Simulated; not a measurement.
Single-point calculation of SiC

The run: single-point calculation of SiC (P1, 8 atoms in the cell). Method and program: DFT r2SCAN, scalar-relativistic, plane waves, PAW, no spin polarisation.

The structure derives from an entry of the Crystallography Open Database. It belongs to a series of runs on one base structure; here: all atoms moved at random (sigma 0.1 A a component), cell strained at random (sigma 0.03). Figures and captions count atoms from 1; the log counts them from 0 in places.

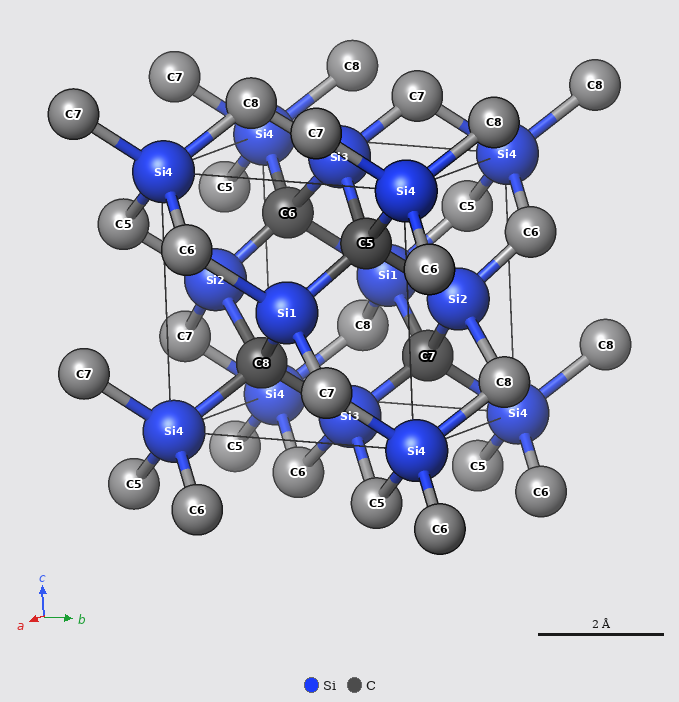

The structure (ball-and-stick view of the cell of the calculation, seen slightly off an axis; neighbours outside the cell are drawn fainter; atoms are numbered from 1 in the order of the input). An atom can appear more than once, as a periodic image. Near neighbours in the periodic cell (some may lie outside the picture): Si has 4 C at 1.60 to 2.11 Å; C has 4 Si at 1.60 to 2.11 Å.

### Input
```yaml
crystal:
  lattice:
    - [4.2154159489, -0.0386341311, -0.2167979222]
    - [0.0386341311, -4.2648356844, 0.0199303568]
    - [0.2167979222, 0.0199303568, -4.3085692732]
  atoms:
    - { symbol: Si, position: [0.0025904898, 0.4987997968, 0.4925293851] }
    - { symbol: Si, position: [0.4926905276, -0.0068709997, 0.5091198231] }
    - { symbol: Si, position: [0.4999419395, 0.5292645814, 0.023731006] }
    - { symbol: Si, position: [0.0254022623, 0.0224314986, 0.0041740969] }
    - { symbol: C, position: [0.7563831494, 0.733479479, 0.7416455273] }
    - { symbol: C, position: [0.2704369098, 0.2090504917, 0.751397473] }
    - { symbol: C, position: [0.2219907484, 0.7428896393, 0.2333177941] }
    - { symbol: C, position: [0.7305639731, 0.270955513, 0.2440848945] }
basis:
  ecutwfc: 500
kpoints:
  mp_grid: { grid: [6, 6, 6] }
hamiltonian:
  xc: r2scan
scf:
  occupations: { method: gaussian, width: 0.05 }
output:
  forces: true
  stress: true
  eigenvalues: true
  write_density: true
  write_potential: true
  elf: true
  volumetric_format: npy
```

Run as:
```bash
dft run input.yaml --threads 2 --pin off --max-ram 5120MiB --backend cpu --events-out ev --progress --plain --runs-dir out
```

### Log
```
Engine: dft, x86_64-unknown-linux-gnu
Pseudopotentials: kind: paw
Pseudopotential: Si, paw, valence charge 4, recommended cutoff 500 eV (meta_gga), Si.paw
Pseudopotential: C, paw, valence charge 4, recommended cutoff 500 eV (meta_gga), C.paw
Functional definition: r2SCAN
  parameter k0 = 0.174
  parameter k1 = 0.065
  parameter a1 = 4.9479
  exchange = r2scan_x(k0 = k0, k1 = k1, a1 = a1)
  correlation = r2scan_c
Crystal: 8 atoms, lattice volume = 77.251 Å³
Basis set: ecut = 500 eV, 1957 PW (Γ), exchange–correlation on 128×128×128 points (64 copies of the dense FFT grid, shifted against one another)
Bands: 24, of which v1, the nominal top of the filled ones, is band 16 counted from 1 (15 counted from 0)
Symmetry: 1 space group operations
Space group: P1 (ITA 1), of the structure as read, at distance tolerance 4.3e-5 Å
k-points: 112 of 216 (time reversal used)
Non-local potential: Si, projectors of the file, l = 0: 2, l = 1: 2, l = 2: 2
Non-local potential: C, projectors of the file, l = 0: 2, l = 1: 2, l = 2: 1
PAW form: soft (Blöchl's): semilocal exchange-correlation on the pseudo side does not see the compensation charge
PAW frozen core: Si, regenerated for the run's functional (the file was generated under x = pbe(κ = 0.804, μ = 0.2195149727645171), c = pbe(β = 0.06672455060314922))
PAW frozen core: C, regenerated for the run's functional (the file was generated under x = pbe(κ = 0.804, μ = 0.2195149727645171), c = pbe(β = 0.06672455060314922))
PAW one-centre angular grid: Si, 302 points (default); XC on 160 Gauss nodes
PAW one-centre angular grid: C, 302 points (default); XC on 239 of its mesh's 2573 points in the sphere
Initial density: superposition of atomic densities (neutral atoms: chi_scale 0, normalization atom), corrected by the library's trained network
Initial wavefunctions: pseudopotential atomic-orbital guess
Functional: x = r2scan, c = r2scan; τ floored in thin density (d = 2e-4 eV/Å³)
SCF iter   1: F=—  HF=-3561.439120 eV  |F-HF|=—  |Δ(HF+E_count)|=         —  Δρ=7.24e-3  dr2=4.01e-2  dr2_τ=1.08e0  ethr=1.77e-3  ⟨swp⟩=7.1  Hψ=15940  notcnv=0  defer=17
preconditioner: auto → Resta (q_TF=auto, 2.356 Å⁻¹)  ε∞=4.4  [insulator: Δε(μ)=0.787 eV  Ē_g=13.057 eV  σ=0.050 eV  W_gap=1.00  n_scr=18 (ndim 8)  ℏωp=23.9 eV  f_vac=0.000  D(μ)=0.00/eV (n_scr^D=0)  ε∞_Penn≈4.4]
SCF iter   2: F=—  HF=-3561.627400 eV  |F-HF|=—  |Δ(HF+E_count)|=   1.88e-1  Δρ=5.39e-3  dr2=1.79e-2  dr2_τ=2.71e-4  ethr=1.25e-4  ⟨swp⟩=2.0  Hψ=5947  notcnv=0  defer=326
SCF iter   3: F=—  HF=-3561.626023 eV  |F-HF|=—  |Δ(HF+E_count)|=   1.38e-3  Δρ=1.56e-3  dr2=1.94e-3  dr2_τ=1.42e-4  ethr=5.60e-5  ⟨swp⟩=2.0  Hψ=4656  notcnv=0  defer=326
SCF iter   4: F=—  HF=-3561.625965 eV  |F-HF|=—  |Δ(HF+E_count)|=   5.78e-5  Δρ=2.59e-4  dr2=3.69e-5  dr2_τ=8.94e-6  ethr=6.06e-6  ⟨swp⟩=2.0  Hψ=3954  notcnv=0  defer=326
SCF iter   5: F=—  HF=-3561.625974 eV  |F-HF|=—  |Δ(HF+E_count)|=   8.54e-6  Δρ=8.34e-5  dr2=4.75e-6  dr2_τ=3.57e-7  ethr=1.15e-7  ⟨swp⟩=2.4  Hψ=4075  notcnv=0  defer=326
SCF iter   6: F=—  HF=-3561.625976 eV  |F-HF|=—  |Δ(HF+E_count)|=   2.24e-6  Δρ=3.20e-5  dr2=5.99e-7  dr2_τ=2.88e-8  ethr=1.48e-8  ⟨swp⟩=2.8  Hψ=4150  notcnv=0  defer=326
SCF iter   7: F=-3561.625976 eV  HF=-3561.625976 eV  |F-HF|=7.73e-12  |Δ(HF+E_count)|=   1.40e-7  Δρ=3.02e-6  dr2=6.08e-9  dr2_τ=8.51e-10  ethr=3.13e-10  ⟨swp⟩=14.7  Hψ=20837  notcnv=0
SCF 1 converged in 7 iterations: F = -3561.625976 eV  dr2 = 6.08e-9
  greatest PAW one-centre occupation: 0.693 electrons in one spin orbital (limit 2), on the C atom at site 5 (counted from 0), in its partial waves of l = 0
```

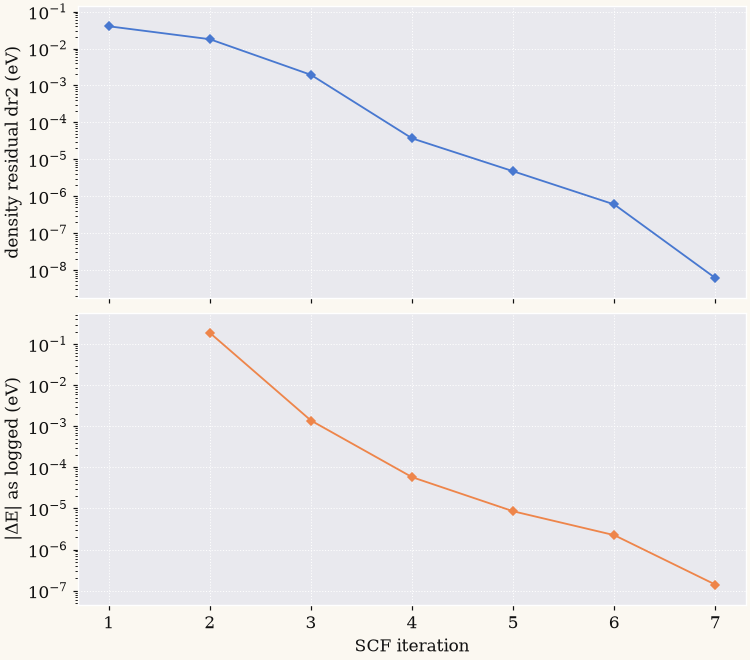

Convergence of the self-consistent field: density residual dr2 and size of the energy change against the SCF iteration. The residual falls at every step.

```
SCF converged after 7 iterations
Free energy (F): -3561.625976 eV
Harris-Foulkes:  -3561.625976 eV  (|F-HF|=7.73e-12)
Internal energy: -3561.625976 eV  (E = F + TS)
E sigma→0 (E₀):  -3561.625976 eV
Fermi energy:    10.947512 eV
--- Per-component energies (eV) ---
  E_band       = 122.074929
  E_kinetic    = 565.798975
  E_local      = -423.211273  (includes V_loc(G=0)·N_el)
  E_nonlocal   = 209.683900
  E_hartree    = 134.826547
  E_xc         = -412.185131
  E_vxc        = -483.881129  (∫ρ·V_xc dr)
  E_paw        = -2483.195076  (= ΣΔE_a)
  E_vpaw       = -38.702749  (= ΣTr[D̂ρ^β])
  E_aug_tail   = 0.000036  (compensation charges beyond the density's cutoff)
  E_vtau       = 22.734030  (kinetic-family band-sum trace: ∫τ·v_τ [+ j·A + Jᵃ·Aᵃ] dr)
  E_ewald      = -1152.939127
  E_core_change = -0.404827  (= ΣΔE_core)
  E_smearing   = -0.000000  (= −TS)
  E_closure    = 0.000000  (closes the sum)
  Σ components = -3561.625976   (vs F -3561.625976, Δ=0.00e0)
--- Forces (eV/Å), atoms counted from 1 ---
  atom   1  Si    -0.58032460     3.09332456    -0.69905275
  atom   2  Si     4.28074380     3.22076695     4.16623914
  atom   3  Si     2.14357563     3.89141242     3.97995973
  atom   4  Si    -5.39442574     2.80369391    -1.08000430
  atom   5  C     -0.85011445    -3.02166144    -1.51288684
  atom   6  C     -1.86714223    -8.34463254    -0.95106837
  atom   7  C      0.54984855    -3.32866972    -2.68600849
  atom   8  C      1.71783021     1.68572474    -1.21717129
  max |Σ_I F_I| component: 4.11e-5 eV/Å
--- Stress (GPa, compression-positive) ---
       35.931764      11.280936      44.617447
       11.280934      27.070164       5.261869
       44.617455       5.261879      32.618663
  P = ⅓ Tr σ = 31.8735 GPa (318.735 kbar)
--- Band table (eV; the first three rows and the last of 112) ---
  k-point 0: bands = ["-6.6480", "-1.7768", "-1.2001", "-0.9301", "1.7190", "1.9784", "2.1197", "6.0529", "6.3897", "6.7544", "6.9022", "6.9182", "7.5028", "9.7455", "10.0326", "10.5016", "11.3388", "11.8744", "12.4174", "14.9354", "15.4570", "15.7817", "16.1541", "17.3463"]
  k-point 1: bands = ["-6.4570", "-2.3888", "-1.1992", "-1.1055", "2.0676", "2.2146", "2.8840", "5.6480", "5.9057", "6.3471", "6.8132", "7.0518", "7.2531", "9.3498", "9.6714", "10.1691", "12.1134", "12.3717", "13.0104", "15.4649", "15.7767", "16.6353", "16.7587", "17.5023"]
  k-point 2: bands = ["-5.8942", "-3.7046", "-1.1595", "-1.0431", "2.4308", "2.7613", "4.5536", "4.9261", "5.2056", "5.4990", "6.0501", "7.3091", "7.5957", "8.2599", "8.9939", "9.3625", "13.3687", "13.9422", "14.6664", "15.9176", "16.6959", "17.3228", "18.1979", "18.6440"]
  k-point 111: bands = ["-3.6002", "-3.2023", "-2.2752", "-2.0651", "0.5881", "0.9190", "1.0765", "1.5815", "7.9674", "8.3883", "8.7953", "8.9917", "9.1679", "9.5389", "9.6470", "10.0479", "15.4192", "15.6748", "16.3935", "16.7877", "17.2209", "17.3807", "18.1163", "18.4329"]
```

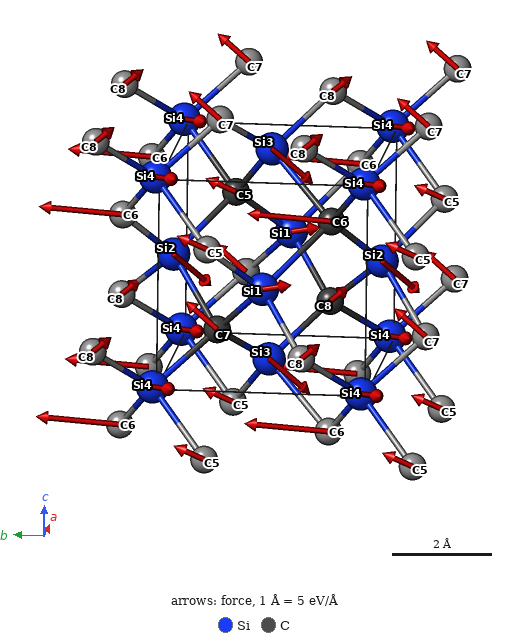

Forces on the atoms as red arrows (ball-and-stick view of the cell of the calculation, seen at an oblique angle; neighbours outside the cell are drawn fainter; atoms are numbered from 1 in the order of the input). The largest act on C6 (8.60 eV/Å); Si2 (6.79 eV/Å); Si4 (6.17 eV/Å); Si3 (5.96 eV/Å), among others. The geometry is not a stationary point of this energy.

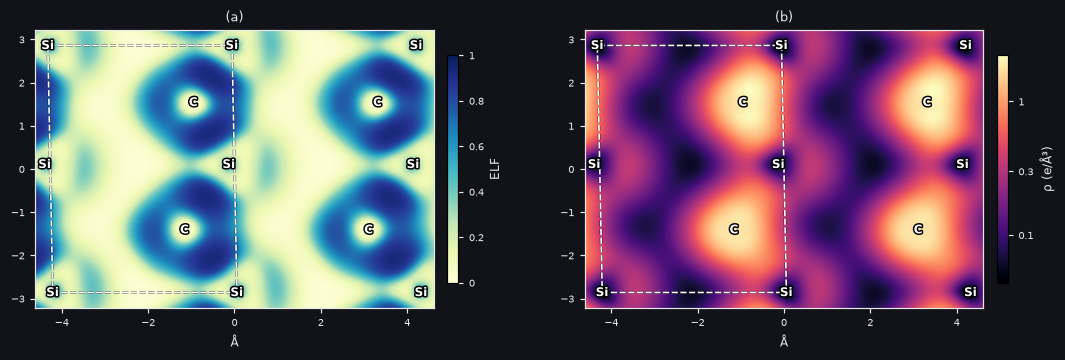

(a) electron localisation function; (b) valence electron density on the (101̄) plane of the conventional cell. Atoms in the plane: Si and C. Si–C (1.60 Å): the density is about 1.4 e/Å³ at the midpoint; the ELF peaks at about 0.95 between the atoms (a shared electron pair). Si–C (1.65 Å): the density is about 1.3 e/Å³ at the midpoint; the ELF peaks at about 0.95 between the atoms (a shared electron pair). Away from the nuclei the density in this plane falls to 0.06 e/Å³ at its lowest. In a PAW calculation such maps are meaningful between the atoms, not at the nuclei.

### Results in brief

```tsv
quantity	value
outcome	converged
space group (tolerance 0.01 Å)	P1 (1)
electrons treated	32
free energy	−3561.6260 eV
Fermi energy	10.948 eV
gap on the k-point mesh	0.78 eV
pressure	31.87 GPa
largest force (length of the vector)	8.604 eV/Å
hardware	2 threads of Intel Xeon (Granite Rapids), 32 GiB of memory available, shared host
wall time	12 s (CPU time 23 s)
peak memory	0.63 GiB
```

The cell is under a pressure of 32 GPa at this level, so it is not at its equilibrium volume.
